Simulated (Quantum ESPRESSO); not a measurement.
## Magnetic state of EuMn2As2 from several starts

Aim: find out which collinear order of EuMn2As2 costs least.

Program: Quantum ESPRESSO 7.5. Level of theory: PBE with U = 6 eV on Eu f (atomic projectors); plane waves with SSSP 1.3 efficiency PBE potentials, no spin-orbit coupling. Results are calculated unless marked as measured.

### Step 1. The structure

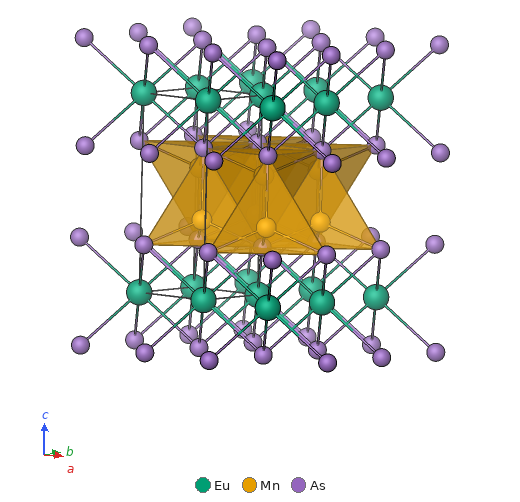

The cell as given, from a free direction (europium teal, manganese orange, arsenic purple). 2×2×1 cells are drawn. Some periodic images of atoms are drawn too.

Structure file:

```cif
data_structure
_symmetry_space_group_name_H-M 'P-3m1'
_symmetry_Int_Tables_number 164
_cell_length_a 4.2870
_cell_length_b 4.2870
_cell_length_c 7.2250
_cell_angle_alpha 90.000
_cell_angle_beta 90.000
_cell_angle_gamma 120.000
_cell_volume 114.99
loop_
_atom_site_label
_atom_site_type_symbol
_atom_site_symmetry_multiplicity
_atom_site_Wyckoff_symbol
_atom_site_fract_x
_atom_site_fract_y
_atom_site_fract_z
_atom_site_occupancy
Eu1 Eu 1 a 0.00000 0.00000 0.00000 1
Mn1 Mn 2 d 0.33333 0.66667 0.62000 1
As1 As 2 d 0.33333 0.66667 0.26000 1
```

The cell comes from the Crystallography Open Database.

### Step 2. Start 1: ferro +++

The signs are those of the starting moments on the seeded atoms, the atoms that are given a moment.

File pw.in:

```
&CONTROL
  calculation = 'scf'
  prefix = 'pwscf'
  outdir = './tmp'
  pseudo_dir = './pseudo'
  disk_io = 'nowf'
/
&SYSTEM
  ibrav = 0
  celldm(1) = 8
  nat = 5
  ntyp = 3
  ecutwfc = 65
  ecutrho = 780
  nbnd = 45
  occupations = 'smearing'
  smearing = 'fd'
  degauss = 0.00367493
  nspin = 2
  starting_magnetization(1) = 0.4118
  starting_magnetization(2) = 0.2333
  starting_magnetization(3) = 0
/
&ELECTRONS
  conv_thr = 1d-08
  electron_maxstep = 150
  mixing_beta = 0.3
/
ATOMIC_SPECIES
Eu    151.9640 Eu.paw.z_17.atompaw.wentzcovitch.v1.2.upf
Mn     54.9380 mn_pbe_v1.5.uspp.F.UPF
As     74.9216 As.pbe-n-rrkjus_psl.0.2.UPF
CELL_PARAMETERS alat
   1.0126569870338    0.0000000000000    0.0000000000000
  -0.5063284935169    0.8769866760855    0.0000000000000
   0.0000000000000    0.0000000000000    1.7066589063026
ATOMIC_POSITIONS crystal
Eu      0.0000000000    0.0000000000    0.0000000000
Mn      0.3333333333    0.6666666667    0.6200000000
Mn      0.6666666667    0.3333333333    0.3800000000
As      0.3333333333    0.6666666667    0.2600000000
As      0.6666666667    0.3333333333    0.7400000000
K_POINTS automatic
8 8 4 0 0 0
HUBBARD {atomic}
U Eu-4f 6.0000
```

Run with:

```console
$ OMP_NUM_THREADS=1 mpirun -n 4 pw.x -nk 4 -in pw.in > pw.out
```

Output:

```text
Program PWSCF v.7.5 starts

     file Eu.paw.z_17.atompaw.wentzcovitch.v1.2.upf: wavefunction(s)  6S 0P 5D 0D 4F 0F renormalized
     Message from routine setup:
     using ibrav=0 with symmetry is DISCOURAGED, use correct ibrav instead

     K-points division:     npool     =       4
     Subspace diagonalization in iterative solution of the eigenvalue problem:

     G-vector sticks info
     --------------------
     sticks:   dense  smooth     PW     G-vecs:    dense   smooth      PW
     Sum        3511    1165    337               285331    54911    8293

     Using Slab Decomposition

     bravais-lattice index     =            0
     lattice parameter (alat)  =       8.0000  a.u.
     unit-cell volume          =     776.0185 (a.u.)^3
     number of atoms/cell      =            5
     number of atomic types    =            3
     number of electrons       =        57.00
     number of Kohn-Sham states=           45
     kinetic-energy cutoff     =      65.0000  Ry
     charge density cutoff     =     780.0000  Ry
     scf convergence threshold =      1.0E-08
     mixing beta               =       0.3000
     number of iterations used =            8  plain     mixing
     Exchange-correlation= PBE
                           (   1   4   3   4   0   0   0)
     Hubbard projectors: atomic
     Hubbard parameters of DFT+U (Dudarev formulation) in eV:
     U(Eu-4f) =  6.0000

     Internal variables: lda_plus_u =T, lda_plus_u_kind = 0

     Internal variables: orbital_resolved =F, hub_pot_fix =F, apply_U = F

     celldm(1)=   8.000000  celldm(2)=   0.000000  celldm(3)=   0.000000
     celldm(4)=   0.000000  celldm(5)=   0.000000  celldm(6)=   0.000000

     crystal axes: (cart. coord. in units of alat)
               a(1) = (   1.012657   0.000000   0.000000 )
               a(2) = (  -0.506328   0.876987   0.000000 )
               a(3) = (   0.000000   0.000000   1.706659 )

     reciprocal axes: (cart. coord. in units 2 pi/alat)
               b(1) = (  0.987501  0.570134 -0.000000 )
               b(2) = (  0.000000  1.140268  0.000000 )
               b(3) = (  0.000000 -0.000000  0.585940 )

     PseudoPot. # 1 for Eu read from file:
     Eu.paw.z_17.atompaw.wentzcovitch.v1.2.upf
     Pseudo is Projector augmented-wave + core cor, Zval = 17.0
     Generated using ATOMPAW code
     Shape of augmentation charge: BESSEL
     Using radial grid of 1109 points,  8 beta functions with:
                l(1) =   0
                l(2) =   0
                l(3) =   1
                l(4) =   1
                l(5) =   2
                l(6) =   2
                l(7) =   3
                l(8) =   3
     Q(r) pseudized with 0 coefficients

     PseudoPot. # 2 for Mn read from file:
     mn_pbe_v1.5.uspp.F.UPF
     Pseudo is Ultrasoft + core correction, Zval = 15.0
     Generated by new atomic code, or converted to UPF format
     Using radial grid of  859 points,  6 beta functions with:
                l(1) =   0
                l(2) =   0
                l(3) =   1
                l(4) =   1
                l(5) =   2
                l(6) =   2
     Q(r) pseudized with  8 coefficients,  rinner =    0.950   0.950   0.950
                                                       0.950   0.950

     PseudoPot. # 3 for As read from file:
     As.pbe-n-rrkjus_psl.0.2.UPF
     Pseudo is Ultrasoft + core correction, Zval =  5.0
     Generated using "atomic" code by A. Dal Corso  v.5.0.99 svn rev. 10869
     Using radial grid of 1209 points,  4 beta functions with:
                l(1) =   0
                l(2) =   0
                l(3) =   1
                l(4) =   1
     Q(r) pseudized with 0 coefficients

     atomic species   valence    mass     pseudopotential
     Eu               17.00   151.96400     Eu( 1.00)
     Mn               15.00    54.93800     Mn( 1.00)
     As                5.00    74.92160     As( 1.00)

     Starting magnetic structure
     atomic species   magnetization
     Eu              0.412
     Mn              0.233
     As              0.000

     12 Sym. Ops., with inversion, found

   Cartesian axes

     site n.     atom                  positions (alat units)
         1        Eu     tau(   1) = (   0.0000000   0.0000000   0.0000000  )
         2        Mn     tau(   2) = (  -0.0000000   0.5846578   1.0581285  )
         3        Mn     tau(   3) = (   0.5063285   0.2923289   0.6485304  )
         4        As     tau(   4) = (  -0.0000000   0.5846578   0.4437313  )
         5        As     tau(   5) = (   0.5063285   0.2923289   1.2629276  )

     number of k points=    35  Fermi-Dirac smearing, width (Ry)=  0.0037
                       cart. coord. in units 2pi/alat
        k(    1) = (   0.0000000   0.0000000   0.0000000), wk =   0.0039062
        k(    2) = (   0.0000000   0.0000000   0.1464850), wk =   0.0078125
        k(    3) = (   0.0000000   0.0000000  -0.2929701), wk =   0.0039062
        k(    4) = (   0.0000000   0.1425335   0.0000000), wk =   0.0234375
        k(    5) = (   0.0000000   0.1425335   0.1464850), wk =   0.0234375
        [... 30 further k-points ...]

     Dense  grid:   285331 G-vectors     FFT dimensions: (  75,  75, 125)

     Smooth grid:    54911 G-vectors     FFT dimensions: (  45,  45,  72)

     Check: negative core charge=   -0.000005
     Generating pointlists ...
     new r_m :   0.3028 (alat units)  2.4221 (a.u.) for type    1
     new r_m :   0.2534 (alat units)  2.0275 (a.u.) for type    2
     new r_m :   0.2534 (alat units)  2.0275 (a.u.) for type    3

     Initial potential from superposition of free atoms

     starting charge      55.9946, renormalised to      57.0000

     STARTING HUBBARD OCCUPATIONS:

     =================== HUBBARD OCCUPATIONS ===================
     ------------------------ ATOM    1 ------------------------
     Tr[ns(  1)] (up, down, total) =   6.00000  0.00000  6.00000
     Atomic magnetic moment for atom   1 =   6.00000
     [... lines left out ...]
     Number of occupied Hubbard levels =    6.0000

     Atomic wfc used for Hubbard projectors are NOT orthogonalized

     Starting wfcs are   66 randomized atomic wfcs
     Checking if some PAW data can be deallocated...

     Self-consistent Calculation

     iteration #  1     ecut=    65.00 Ry     beta= 0.30
     Davidson diagonalization with overlap
     ethr =  1.00E-02,  avg # of iterations =  2.1

     =================== HUBBARD OCCUPATIONS ===================
     ------------------------ ATOM    1 ------------------------
     Tr[ns(  1)] (up, down, total) =   6.98129  0.01070  6.99199
     Atomic magnetic moment for atom   1 =   6.97059
     [... lines left out ...]
     Number of occupied Hubbard levels =    6.9920

     total energy              =   -1101.14961529 Ry
     estimated scf accuracy    <       1.06824352 Ry

     total magnetization       =    14.96 Bohr mag/cell
     absolute magnetization    =    15.20 Bohr mag/cell

     iteration #  2     ecut=    65.00 Ry     beta= 0.30
     Davidson diagonalization with overlap
     ethr =  1.87E-03,  avg # of iterations =  2.3

     total energy              =   -1101.11555493 Ry
     estimated scf accuracy    <       1.80641687 Ry

     total magnetization       =    12.77 Bohr mag/cell
     absolute magnetization    =    13.23 Bohr mag/cell

     iteration #  3     ecut=    65.00 Ry     beta= 0.30
     Davidson diagonalization with overlap
     ethr =  1.87E-03,  avg # of iterations =  1.2

     total energy              =   -1101.42891241 Ry
     estimated scf accuracy    <       0.39250789 Ry

     total magnetization       =    15.60 Bohr mag/cell
     absolute magnetization    =    15.86 Bohr mag/cell

     [... further iterations left out ...]

     iteration # 14     ecut=    65.00 Ry     beta= 0.30
     Davidson diagonalization with overlap
     ethr =  9.24E-10,  avg # of iterations =  2.5

     negative rho (up, down):  0.000E+00 1.395E-04

     total energy              =   -1101.48763313 Ry
     estimated scf accuracy    <       0.00000008 Ry

     total magnetization       =    15.77 Bohr mag/cell
     absolute magnetization    =    16.03 Bohr mag/cell

     iteration # 15     ecut=    65.00 Ry     beta= 0.30
     Davidson diagonalization with overlap
     ethr =  1.33E-10,  avg # of iterations =  3.3

     negative rho (up, down):  0.000E+00 1.391E-04

     total energy              =   -1101.48763327 Ry
     estimated scf accuracy    <       0.00000019 Ry

     total magnetization       =    15.77 Bohr mag/cell
     absolute magnetization    =    16.04 Bohr mag/cell

     iteration # 16     ecut=    65.00 Ry     beta= 0.30
     Davidson diagonalization with overlap
     ethr =  1.33E-10,  avg # of iterations =  2.1

     negative rho (up, down):  0.000E+00 1.390E-04

     total energy              =   -1101.48763329 Ry
     estimated scf accuracy    <       0.00000003 Ry

     total magnetization       =    15.77 Bohr mag/cell
     absolute magnetization    =    16.04 Bohr mag/cell

     iteration # 17     ecut=    65.00 Ry     beta= 0.30
     Davidson diagonalization with overlap
     ethr =  5.39E-11,  avg # of iterations =  2.4

     negative rho (up, down):  0.000E+00 1.390E-04

     Magnetic moment per site  (integrated on atomic sphere of radius R)
     atom   1 (R=0.303)  charge= 14.9094  magn=  6.9294
     atom   2 (R=0.253)  charge= 13.2577  magn=  3.9219
     atom   3 (R=0.253)  charge= 13.2577  magn=  3.9219
     atom   4 (R=0.253)  charge=  3.1025  magn= -0.0446
     atom   5 (R=0.253)  charge=  3.1025  magn= -0.0446

     End of self-consistent calculation

     =================== HUBBARD OCCUPATIONS ===================
     ------------------------ ATOM    1 ------------------------
     Tr[ns(  1)] (up, down, total) =   6.90642  0.01012  6.91655
     Atomic magnetic moment for atom   1 =   6.89630
     [... lines left out ...]
     Number of occupied Hubbard levels =    6.9165

     [... lines left out ...]
     the Fermi energy is     9.5828 ev

!    total energy              =   -1101.48763330 Ry
     estimated scf accuracy    <          2.7E-09 Ry
     smearing contrib. (-TS)   =      -0.00253847 Ry
     internal energy E=F+TS    =   -1101.48509484 Ry

     The total energy is F=E-TS. E is the sum of the following terms:
     one-electron contribution =    -389.28575643 Ry
     hartree contribution      =     219.99390504 Ry
     xc contribution           =     -93.23533836 Ry
     ewald contribution        =    -382.24509420 Ry
     Hubbard energy            =       0.02253427 Ry
     one-center paw contrib.   =    -456.73534515 Ry

     total magnetization       =    15.77 Bohr mag/cell
     absolute magnetization    =    16.04 Bohr mag/cell

     convergence has been achieved in  17 iterations

=------------------------------------------------------------------------------=
   JOB DONE.
=------------------------------------------------------------------------------=
```

Run time: 9.9 min. Hardware: 4 MPI ranks of Arm Neoverse N1, shared host; peak memory 3.7 GiB; 40 min of CPU time.

Spin moment in the atom's sphere by atom:

```
atom  spin moment in the atom's sphere (μB)
 Eu1                                   6.93
 Mn2                                   3.92
 Mn3                                   3.92
 As4                                  -0.04
 As5                                  -0.04
```

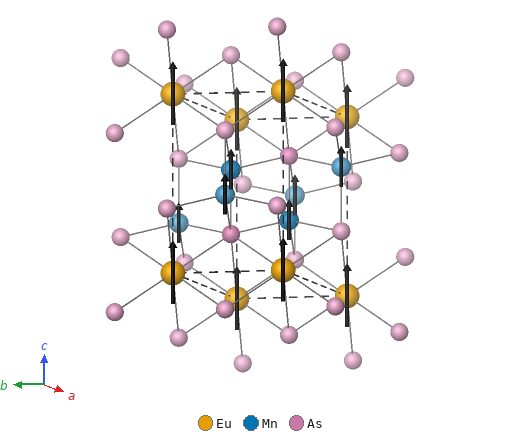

Spin moment in the atom's sphere as arrows, the longest 6.93 μB. Up and down stand for the sign. Arrows give size and sign along the axis of quantisation, drawn up and down the page. Some periodic images of atoms are drawn too.

This step gave:

* smearing term TS: 0.03454 eV
* net moment: 15.77 μB
* integrated |m|: 16.04 μB
* final state: ferromagnetic

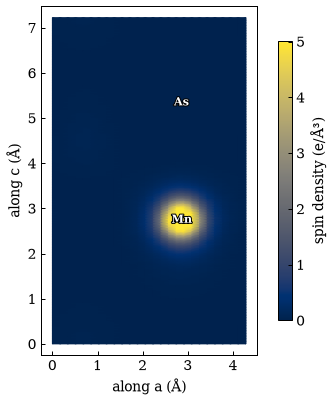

Spin density in the ac plane at fractional y = 0.333, with atoms of Mn and As within 0.2 Å of it.

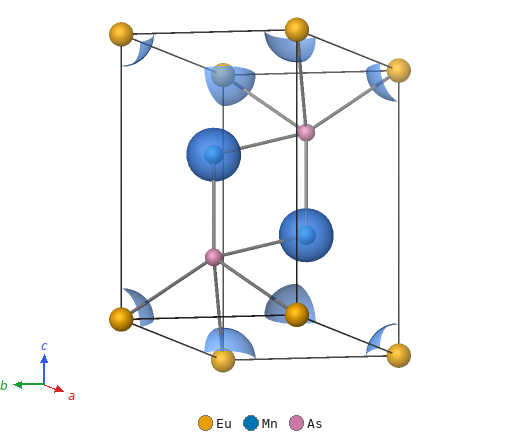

Surface of spin density = 0.79 e/Å³, which holds about 70 % of the integral of its size. Bonds to atoms that aren't drawn are left out.

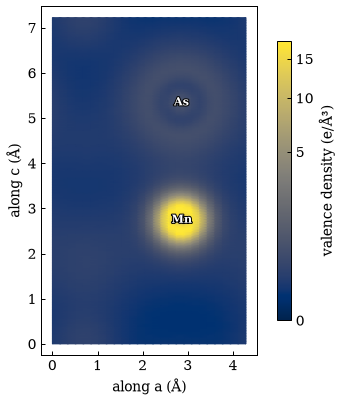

Valence density in the ac plane at fractional y = 0.333, with atoms of Mn and As within 0.2 Å of it. It is the smooth field of the valence electrons, not physical close to the nuclei. The colour scale is stretched toward low values.

(Part 1 of 2 ends here.)

[Logs and program files are shortened in this print: banners, set-up blocks, solver, clock and traceback lines can be left out without a mark of their own.]

[Logs are printed without paths, hosts, clocks, repeated set-up lines and the standing remarks that a program may print on its own settings, such as how far it seeks lower states.]

[Hosts, paths, dates, database ids (printed as entryN), source tags and the programs' standing remarks are cut or masked in the printed files.]

[Where a cell is said to come from a database of computed structures, the database is the Materials Project.]
